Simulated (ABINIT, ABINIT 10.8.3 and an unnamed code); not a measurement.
## Excitons of In2S3 (R-3c): kernels and approximations

Wanted: excitons and ε₂ of In2S3 (R-3c), with cost.

Main program and level: ABINIT 10.8.3 and the unnamed code; PBEsol and many-body steps on it, plane waves.

### 1. Set-up

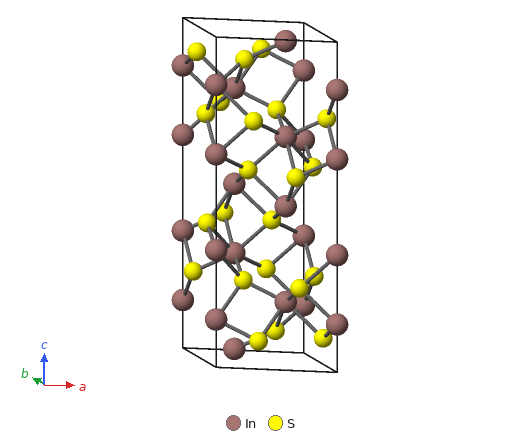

The starting structure, seen slightly off an axis (indium brown, sulfur yellow). This picture shows the conventional cell, with its axes. Some periodic images of atoms are drawn too.

The cell and positions come from the Crystallography Open Database and are kept as given unless a step says otherwise.

### 2. Empty states on the mesh, 2×2×2 mesh, 264 bands

This step: ABINIT 10.8.3; DFT, PBEsol, plane waves, norm-conserving pseudopotentials.

The sums over transitions need many empty states on a uniform mesh; this step solves for them.

File run.abi:

```
acell 3*1.0 Angstrom
rprim 
  3.280500000020 1.893997558088 5.856666666700
  -3.280500000020 1.893997558088 5.856666666700
  0.000000000000 -3.787995116177 5.856666666700
ntypat 2
znucl 49 16
natom 10
typat 1 1 1 1 2 2 2 2 2 2
xred 
  0.355000000000 0.355000000000 0.355000000000
  0.145000000000 0.145000000000 0.145000000000
  0.645000000000 0.645000000000 0.645000000000
  0.855000000000 0.855000000000 0.855000000000
  0.560000000000 0.940000000000 0.250000000000
  0.250000000000 0.560000000000 0.940000000000
  0.940000000000 0.250000000000 0.560000000000
  0.440000000000 0.060000000000 0.750000000000
  0.750000000000 0.440000000000 0.060000000000
  0.060000000000 0.750000000000 0.440000000000
pp_dirpath "pseudos"
pseudos "In.upf, S.upf"
ecut 31
ngkpt 2 2 2
nshiftk 1
shiftk 0 0 0
kptopt 1
chksymbreak 0
iscf -2
irdden 1
istwfk *1
nband 264
nbdbuf 24
tolwfr 1e-09
nstep 60
prtvol 0
indata_prefix "in"
outdata_prefix "out"
tmpdata_prefix "tmp"
```

Run with:

```sh
OMP_NUM_THREADS=1 mpirun -n 4 abinit run.abi > log
```

Numbers of over 12 decimals in the logs are rounded to 6 here.

The log of the run:

```text
.Version 10.8.3 of ABINIT. v10.8.2 released Aug 2026.

 Symmetries : space group R-3 c (#167); Bravais hR (rhombohedral)
[... echo of the input left out ...]
== DATASET  1 ==================================================================
-   mpi_nproc: 4, omp_nthreads: 1 (-1 if OMP is not activated)

--- !DatasetInfo
iteration_state: {dtset: 1, }
dimensions: {natom: 10, nkpt: 4, mband: 264, nsppol: 1, nspinor: 1, nspden: 1, mpw: 12219, }
cutoff_energies: {ecut:  31.0, pawecutdg:  -1.0, }
[...]
1.93400    1.93400    1.93425    1.93425    1.93868    1.94090    1.94944    1.94944
   1.95771    1.95771    1.97765    2.00984    2.01075    2.02745    2.03061    2.03226
 prteigrs : prtvol=0 or 1, do not print more k-points.

== END DATASET(S) ==============================================================
================================================================================

 -outvars: echo values of variables after computation  --------
            nband         264
             nkpt           4
          spgroup         167
 [... the other variables as echoed above ...]

 Calculation completed.
```

Elapsed: 4.4 min, on 4 MPI ranks of Arm Neoverse V1, shared host; peak memory 0.67 GiB; 17 min of CPU time.

This step gave:

- gap: 0.6106 eV
- k of the valence top: 0.5, 0, 0
- k of the conduction bottom: 0, 0, 0
- least direct gap: 0.6857 eV
- k points computed: 4
- lowest point of the top converged band, above the valence top: 46.55 eV

On this mesh the gap is 0.611 eV.

The density comes from a self-consistent run that is not shown.

### 3. Screening, 2×2×2 mesh, 240 bands, screening to 119.7 eV

The RPA dielectric matrix is built and inverted for each q.

This step: RPA screening on PBEsol, plane waves, norm-conserving pseudopotentials.

Edit run.abi of step 2 so:

```diff
@@ -28,10 +28,11 @@
 chksymbreak 0
-iscf -2
-irdden 1
 istwfk *1
-nband 264
-nbdbuf 24
-tolwfr 1e-09
-nstep 60
-prtvol 0
+occopt 1
+irdwfk 1
+optdriver 3
+nband 240
+ecuteps 4.4
+inclvkb 2
+awtr 1
+symchi 1
 indata_prefix "in"
```

The log of the run:

```text
.Version 10.8.3 of ABINIT. v10.8.2 released Aug 2026.

 Symmetries : space group R-3 c (#167); Bravais hR (rhombohedral)
[... echo of the input left out ...]
== DATASET  1 ==================================================================
-   mpi_nproc: 4, omp_nthreads: 1 (-1 if OMP is not activated)

--- !DatasetInfo
iteration_state: {dtset: 1, }
dimensions: {natom: 10, nkpt: 4, mband: 240, nsppol: 1, nspinor: 1, nspden: 1, mpw: 12219, }
cutoff_energies: {ecut:  31.0, pawecutdg:  -1.0, }
[...]
--------------------------------------------------------------------------------
[... chi0 elements left out ...]
 For q-point:  0.000010 0.000020 0.000030
  dielectric constant =  41.6368
  dielectric constant without local fields =  43.8151

  Average fulfillment of the sum rule on Im[epsilon] for q-point    1 :     64.03  [%]
[... wings left out ...]
  q-point number  2        q = ( 0.500000, 0.000000, 0.000000) [r.l.u.]
--------------------------------------------------------------------------------
[... chi0 elements left out ...]
  Average fulfillment of the sum rule on Im[epsilon] for q-point    2 :     69.95  [%]

 [... 2 further q-points ...]
```

Elapsed: 4.8 min, on 4 MPI ranks; peak memory 3.7 GiB.

This step gave:

* ε∞ with local fields, on this mesh, along the program's q direction: 41.64
* the same without local fields: 43.82
* plasma frequency: 23.57 eV
* plane waves in the screening matrix: 665

Local fields lower ε∞ by 5 %. On a Γ-centred mesh this coarse the value itself is usually too large, while a short band sum pulls it down.

### 4. Self-energy, 2×2×2 mesh, 240 bands, screening to 119.7 eV

The self-energy is evaluated for the states that the input lists, and the levels follow from it, in one-shot runs by the linearised quasiparticle equation.

This step: G0W0 on PBEsol, plane waves, norm-conserving pseudopotentials.

Edit run.abi of step 3 so:

```diff
@@ -31,8 +31,17 @@
 irdwfk 1
-optdriver 3
+optdriver 4
 nband 240
+gwcalctyp 0
+ecutsigx 31
+symsigma 1
+nkptgw 2
+kptgw 
+  0.5000000000 0.0000000000 0.0000000000
+  0.0000000000 0.0000000000 0.0000000000
+bdgw 
+  43 46
+  43 46
 ecuteps 4.4
-inclvkb 2
-awtr 1
-symchi 1
+irdscr 1
+ppmodel 1
 indata_prefix "in"
```

The log of the run:

```text
.Version 10.8.3 of ABINIT. v10.8.2 released Aug 2026.

 Symmetries : space group R-3 c (#167); Bravais hR (rhombohedral)
[... echo of the input left out ...]
== DATASET  1 ==================================================================
-   mpi_nproc: 4, omp_nthreads: 1 (-1 if OMP is not activated)

--- !DatasetInfo
iteration_state: {dtset: 1, }
dimensions: {natom: 10, nkpt: 4, mband: 240, nsppol: 1, nspinor: 1, nspden: 1, mpw: 12219, }
cutoff_energies: {ecut:  31.0, pawecutdg:  -1.0, }
[...]
Band     E0 <VxcDFT>   SigX SigC(E0)      Z dSigC/dE  Sig(E)    E-E0       E
[...]
45   4.783 -12.975  -9.150  -3.139   0.797  -0.254 -12.428   0.547   5.330
       46   6.558 -12.534  -9.099  -2.855   0.787  -0.270 -12.077   0.457   7.014

== END DATASET(S) ==============================================================
================================================================================

 -outvars: echo values of variables after computation  --------
           etotal      0.0000000000E+00
            nband         240
             nkpt           4
          spgroup         167
 [... the other variables as echoed above ...]

 Calculation completed.
```

The job ended after 59 s (4 MPI ranks; peak memory 2.8 GiB).

Numbers from this step:

```yaml
g0w0_gap_on_the_points_computed: 1.111 eV
starting_gap_on_the_mesh: 0.6106 eV
k_of_the_valence_top: 0.5, 0, 0
k_of_the_conduction_bottom: 0, 0, 0
least_direct_g0w0_gap_on_the_computed_points: 1.245 eV
```

The gap on the mesh goes from 0.61 eV to 1.11 eV, a correction of +0.50 eV.

The gap opens by 0.500 eV; the next steps shift the empty bands rigidly by 0.500 eV. The least direct G0W0 gap is 1.245 eV, so this shift leaves the direct transitions −0.06 eV off.

### 5. Excitons

Optical absorption needs the electron-hole interaction, solved here in a basis of vertical transitions on the mesh.

This step: Bethe-Salpeter equation on PBEsol with a scissors shift, plane waves, norm-conserving pseudopotentials.

Edit run.abi of step 4 so:

```diff
@@ -31,17 +31,17 @@
 irdwfk 1
-optdriver 4
-nband 240
-gwcalctyp 0
-ecutsigx 31
-symsigma 1
-nkptgw 2
-kptgw 
-  0.5000000000 0.0000000000 0.0000000000
-  0.0000000000 0.0000000000 0.0000000000
-bdgw 
-  43 46
-  43 46
-ecuteps 4.4
+optdriver 99
+bs_calctype 1
+mbpt_sciss 0.500 eV
+bs_loband 28
+nband 52
+bs_exchange_term 1
+bs_coulomb_term 11
+bs_coupling 0
+bs_algorithm 1
+bs_freq_mesh 0 7 0.05 eV
+zcut 0.15 eV
+ecuteps 4
+ecutwfn 15.5
+inclvkb 2
 irdscr 1
-ppmodel 1
 indata_prefix "in"
```

The log of the run:

```text
.Version 10.8.3 of ABINIT. v10.8.2 released Aug 2026.

 Symmetries : space group R-3 c (#167); Bravais hR (rhombohedral)
[... echo of the input left out ...]
== DATASET  1 ==================================================================
-   mpi_nproc: 4, omp_nthreads: 1 (-1 if OMP is not activated)

--- !DatasetInfo
iteration_state: {dtset: 1, }
dimensions: {natom: 10, nkpt: 4, mband: 52, nsppol: 1, nspinor: 1, nspden: 1, mpw: 4320, }
cutoff_energies: {ecut:  15.5, pawecutdg:  -1.0, }
electrons: {nelect:   8.80000000E+01, charge:   0.00000000E+00, occopt:   1.00000000E+00, tsmear:   1.00000000E-02, }

 Exciton: Calculation of dielectric properties by solving the Bethe-Salpeter equation
 in frequency domain and reciprocal space on a transitions basis set.
 Based on a program developed by L. Reining, V. Olevano, F. Sottile,
 S. Albrecht, and G. Onida. Incorporated in ABINIT by M. Giantomassi.

.Using double precision arithmetic ; gwpc =  8

[... cell and pseudopotentials left out ...]
--------------------------------------------------------------------------------

 ==== K-mesh for the wavefunctions ====
 Number of points in the irreducible wedge :     4
[... list of points left out ...]
 Together with 12 symmetry operations and time-reversal symmetry
 yields     8 points in the full Brillouin Zone.

 ==== Q-mesh for the screening function ====
 Number of points in the irreducible wedge :     4
[... list of points left out ...]
 Together with 12 symmetry operations and time-reversal symmetry
 yields     8 points in the full Brillouin Zone.

 vcoul_init : cutoff-mode = AUXILIARY_FUNCTION
 q-points for optical limit:   1
     1)      0.000010    0.000020    0.000030
 setmesh: FFT mesh size selected  =    36x   36x   36
          total number of points  =        46656

 ==== Fundamental parameters for the solution of the Bethe-Salpeter equation: ====
 Algorithm: Direct diagonalization.
 Dimension of the v, W matrices,  npweps  = 549
 Cutoff for the wavefunctions,    npwwfn  = 4249
 Number of k-points in the IBZ,   nkibz   = 4
 Highest empty band included,     nband   = 52
 === Spin UP ===
 Number of resonant transitions          1088
 Lowest occupied state                   28
 Highest occupied state                  44
 Lowest unoccupied state                 45
 Highest unoccupied state                52
 Minimum frequency [eV]           Emin    =   0.00
 Maximum frequency [eV]           Emax    =   7.00
 Frequency step [eV]              dE      =   0.05
 Lorentzian broadening [eV]       eta     =   0.15
 RPA L0 with KS energies and KS wavefunctions
 Scissors operator energy [eV] =          0.50
 Local fields effects (v term) included
 Excitonic effects (W term) included
 Full W_GG' included
 W is read from an external SCR file
 Resonant-only calculation (Hermitian case)

 Calculating epsilon_Macro(q-->0,w), along the following directions:
 q = (  1.626000  0.000000  0.000000) [r.l.u.]
 q = (  0.000000  1.626000  0.000000) [r.l.u.]
 q = (  0.000000  0.000000  1.626000) [r.l.u.]
 q = (  0.986641 -0.986641 -0.000000) [r.l.u.]
 q = (  0.569637  0.569637 -1.139275) [r.l.u.]
 q = (  1.761447  1.761447  1.761447) [r.l.u.]
 Number of electrons calculated from density =   87.6954; Expected =   88.0000
 average of density, n =  0.059519
 r_s =    1.5889
 omega_plasma =   23.5334 [eV]

. Writing resonant excitonic Hamiltonian on file out_BSR; file size=   0.01 [Gb].
 Direct diagonalization of the resonant excitonic Hamiltonian, Matrix size= 1088
. Using LAPACK sequential version.
 Excitonic eigenvalues in eV up to n=   32
   1.14145   1.14145   1.23942   1.25578   1.25579   1.41917   1.41919   2.02458
   2.02458   2.79429   2.79439   2.80264   2.80276   2.80304   2.80307   2.82213
   2.82215   2.82585   2.84649   2.84652   2.84802   2.85339   2.85394   2.86418
   2.86511   2.86514   2.87574   2.91637   2.91682   2.93929   2.93932   3.02932

 First excitonic eigenvalue=    1.14 [eV]
 Last  excitonic eigenvalue=   12.56 [eV]

 GW  direct gap       1.19  0.00 [eV]
 EXC direct gap       1.14  0.00 [eV]
 EXC binding energy   0.04  0.00 [eV]

 Excitonic eigenvalues up to the GW energy gap [eV]
  1 (  1.14  0.00)
  2 (  1.14  0.00)

 Macroscopic dielectric function:
 omega [eV] <KS_RPA_nlf>  <GW_RPA_nlf>  <BSE>
   0.0000  35.2733   0.0000  24.0683   0.0000  25.5021   0.0000
   0.0500  35.3738   0.7267  24.0939   0.1627  25.5315   0.1884
   0.1000  35.6788   1.4909  24.1709   0.3284  25.6203   0.3805
   0.1500  36.1985   2.3347  24.3007   0.5003  25.7700   0.5802
   0.2000  36.9505   3.3111  24.4856   0.6817  25.9835   0.7920
   0.2500  37.9587   4.4914  24.7286   0.8767  26.2645   1.0207
   0.3000  39.2520   5.9792  25.0342   1.0899  26.6185   1.2724
   0.3500  40.8569   7.9301  25.4080   1.3270  27.0526   1.5543
   0.4000  42.7768  10.5872  25.8573   1.5950  27.5756   1.8759
   0.4500  44.9349  14.3327  26.3912   1.9030  28.1991   2.2491

 Writing KS-RPA macroscopic dielectric function without local fields to file: out_RPA_NLF_MDF
 Writing GW-RPA macroscopic dielectric function without local fields to file: out_GW_NLF_MDF
 Writing EXC Macroscopic dielectric function to file: out_EXC_MDF

== END DATASET(S) ==============================================================
================================================================================

 -outvars: echo values of variables after computation  --------
           etotal      0.0000000000E+00
            nband          52
             nkpt           4
          spgroup         167
 [... the other variables as echoed above ...]

 Calculation completed.
```

Wall time 2.1 min (4 MPI ranks); peak memory 0.84 GiB.

Numbers from this step:

- direct gap of the transition levels: 1.186 eV
- transitions in the window: 1088
- first strong exciton (over a fiftieth of the strongest listed): 1.141 eV
- lowest state: 1.141 eV
- binding of the lowest state below the direct gap: 0.04465 eV
- Coulomb term of one mesh cell: 0.08156 eV

The binding is 0.55 times the screened Coulomb term of one mesh cell (0.08 eV), so it is not shown settled.

The lowest state lies at 1.141 eV, 0.045 eV under the direct gap.

Lines within 3 meV are set at the lowest of them, and the highest group, which the list may cut short, is left out; lines within 3 meV are set at the lowest of them, and the highest group, which the list may cut short, is left out. Exciton lines, with heights relative to the strongest:

| position (eV) | lines merged | oscillator strength, relative |
| --- | --- | --- |
| 1.141 | 2 | 86 |
| 1.239 | 1 | 100 |
| 1.256 | 2 | 0.0 |
| 1.419 | 2 | 0.0 |
| 2.025 | 2 | 40 |
| 2.794 | 2 | 0.0 |

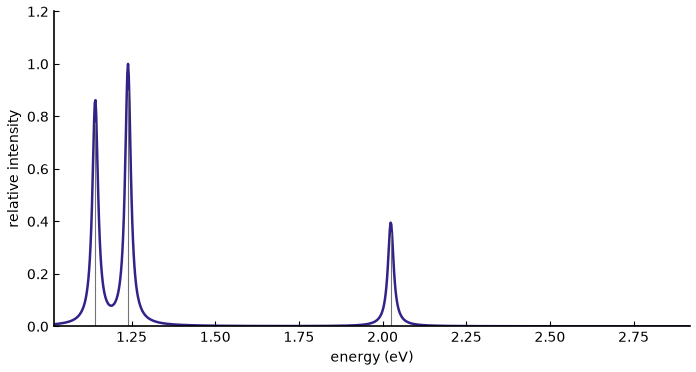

The exciton spectrum, broadened with Lorentzians of width 0.021 eV; bars mark the lines.

The ε₂ has structure finer than the step of the table below, so its rows give means over 0.5 eV, whole bins alone (the curve runs from 0 to 6.95 eV). Peaks (eV: height): BSE 1.20: 66.0, 2.00: 17.8, 3.90: 17.5; no electron-hole interaction 1.25: 63.3, 2.05: 16.0, 3.95: 15.6, 5.95: 13.9; Kohn-Sham, no shift 0.75: 62.8, 1.55: 15.9, 3.45: 15.5, 5.45: 13.9.

Mean over the three Cartesian directions of q; broadening 0.15 eV; transition window only. Limits: finite bands, cutoff and mesh; exchange with frozen shells missing; no spin-orbit coupling; coarse k mesh; exciton not shown settled in the k mesh. ε₂ against photon energy; means over each step:

| photon energy (eV) | BSE | no electron-hole interaction | Kohn-Sham, no shift |
| --- | --- | --- | --- |
| 0.5 | 3.31 | 2.74 | 27.3 |
| 1.0 | 34.2 | 28.1 | 26.0 |
| 1.5 | 22.7 | 26.4 | 11.2 |
| 2.0 | 12.5 | 11.4 | 3.68 |
| 2.5 | 3.62 | 3.80 | 3.37 |
| 3.0 | 3.89 | 3.45 | 7.55 |
| 3.5 | 10.2 | 7.61 | 13.5 |
| 4.0 | 14.7 | 13.6 | 10.8 |
| 4.5 | 9.14 | 10.9 | 7.17 |
| 5.0 | 5.82 | 7.20 | 7.48 |
| 5.5 | 7.83 | 7.50 | 12.3 |
| 6.0 | 10.8 | 12.3 | 8.71 |
| 6.5 | 6.52 | 8.73 | 5.58 |

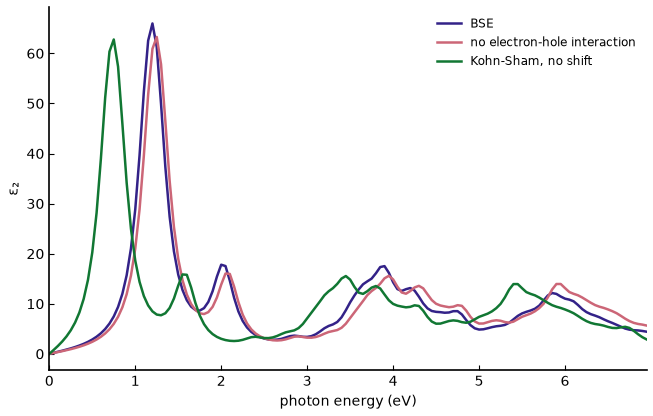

ε₂, plotted against photon energy.

### 6. Triplet (no exchange term)

Edit run.abi of step 5 so:

```diff
@@ -34,5 +34,5 @@
 mbpt_sciss 0.500 eV
-bs_loband 28
-nband 52
-bs_exchange_term 1
+bs_loband 31
+nband 48
+bs_exchange_term 0
 bs_coulomb_term 11
@@ -40,3 +40,3 @@
 bs_algorithm 1
-bs_freq_mesh 0 7 0.05 eV
+bs_freq_mesh 0 5 0.05 eV
 zcut 0.15 eV
```

The log of the run:

```text
.Version 10.8.3 of ABINIT. v10.8.2 released Aug 2026.

 Symmetries : space group R-3 c (#167); Bravais hR (rhombohedral)
[... echo of the input left out ...]
== DATASET  1 ==================================================================
-   mpi_nproc: 4, omp_nthreads: 1 (-1 if OMP is not activated)

--- !DatasetInfo
iteration_state: {dtset: 1, }
dimensions: {natom: 10, nkpt: 4, mband: 48, nsppol: 1, nspinor: 1, nspden: 1, mpw: 4320, }
cutoff_energies: {ecut:  15.5, pawecutdg:  -1.0, }
electrons: {nelect:   8.80000000E+01, charge:   0.00000000E+00, occopt:   1.00000000E+00, tsmear:   1.00000000E-02, }

 Exciton: Calculation of dielectric properties by solving the Bethe-Salpeter equation
 in frequency domain and reciprocal space on a transitions basis set.
 Based on a program developed by L. Reining, V. Olevano, F. Sottile,
 S. Albrecht, and G. Onida. Incorporated in ABINIT by M. Giantomassi.

.Using double precision arithmetic ; gwpc =  8

[... cell and pseudopotentials left out ...]
--------------------------------------------------------------------------------

 ==== K-mesh for the wavefunctions ====
 Number of points in the irreducible wedge :     4
[... list of points left out ...]
 Together with 12 symmetry operations and time-reversal symmetry
 yields     8 points in the full Brillouin Zone.

 ==== Q-mesh for the screening function ====
 Number of points in the irreducible wedge :     4
[... list of points left out ...]
 Together with 12 symmetry operations and time-reversal symmetry
 yields     8 points in the full Brillouin Zone.

 vcoul_init : cutoff-mode = AUXILIARY_FUNCTION
 q-points for optical limit:   1
     1)      0.000010    0.000020    0.000030
 setmesh: FFT mesh size selected  =    36x   36x   36
          total number of points  =        46656

[...]
q = (  1.761447  1.761447  1.761447) [r.l.u.]
 Number of electrons calculated from density =   87.6954; Expected =   88.0000
 average of density, n =  0.059519
 r_s =    1.5889
 omega_plasma =   23.5334 [eV]

. Writing resonant excitonic Hamiltonian on file out_BSR; file size=   0.00 [Gb].
 Direct diagonalization of the resonant excitonic Hamiltonian, Matrix size= 448
. Using LAPACK sequential version.
 Excitonic eigenvalues in eV up to n=   32
   1.10646   1.10648   1.20164   1.22139   1.22140   1.38627   1.38630   1.99339
   1.99344   2.69304   2.69348   2.70069   2.70089   2.74674   2.74805   2.74811
   2.76896   2.76905   2.81451   2.81748   2.81786   2.83066   2.83154   2.83159
   2.83737   2.83750   2.83812   2.83838   2.85900   2.91005   2.91006   2.99326

 First excitonic eigenvalue=    1.11 [eV]
 Last  excitonic eigenvalue=    9.67 [eV]

 GW  direct gap       1.19  0.00 [eV]
 EXC direct gap       1.11  0.00 [eV]
 EXC binding energy   0.08  0.00 [eV]

 Excitonic eigenvalues up to the GW energy gap [eV]
  1 (  1.11  0.00)
  2 (  1.11  0.00)

 Macroscopic dielectric function:
 omega [eV] <KS_RPA_nlf>  <GW_RPA_nlf>  <BSE>
   0.0000  33.6722   0.0000  22.5928   0.0000  24.6227   0.0000
   0.0500  33.7725   0.7260  22.6182   0.1621  24.6546   0.2053
   0.1000  34.0771   1.4894  22.6950   0.3273  24.7510   0.4150
[...]
0.4000  41.1680  10.5814  24.3758   1.5905  26.8851   2.0757
   0.4500  43.3240  14.3262  24.9081   1.8980  27.5700   2.5003

 Writing KS-RPA macroscopic dielectric function without local fields to file: out_RPA_NLF_MDF
 Writing GW-RPA macroscopic dielectric function without local fields to file: out_GW_NLF_MDF
 Writing EXC Macroscopic dielectric function to file: out_EXC_MDF

== END DATASET(S) ==============================================================
================================================================================

 -outvars: echo values of variables after computation  --------
           etotal      0.0000000000E+00
            nband          48
             nkpt           4
          spgroup         167
 [... the other variables as echoed above ...]

 Calculation completed.
```

Elapsed: 33 s, on 4 MPI ranks; peak memory 0.72 GiB.

The lowest triplet lies at 1.106 eV; without spin-orbit coupling triplets are dark, so no spectrum is read.

[end of part 1 of 2]

[Paths, hosts, dates, memory and timing lines, banners, echoed tables and standing remarks are left out of the program output.]

[Logs are printed without paths, hosts, clocks, repeated set-up lines and the standing remarks that a program may print on its own settings, such as how far it seeks lower states.]

[Runs of the session that timed out or met a known fault of the program may be left out.]

[Hosts, paths, dates, database ids (printed as entryN), source tags and the programs' standing remarks are cut or masked in the printed files.]

[G0W0 gaps are taken among the corrected bands and points alone; a level outside them can change the order at an edge.]

[Where the unnamed code stands beside ABINIT at settings called matched, ABINIT's density can come from a denser mesh and the files from another edition; pairs whose starting gaps differed by over 0.03 eV were left out, so agreement reads better than it is.]
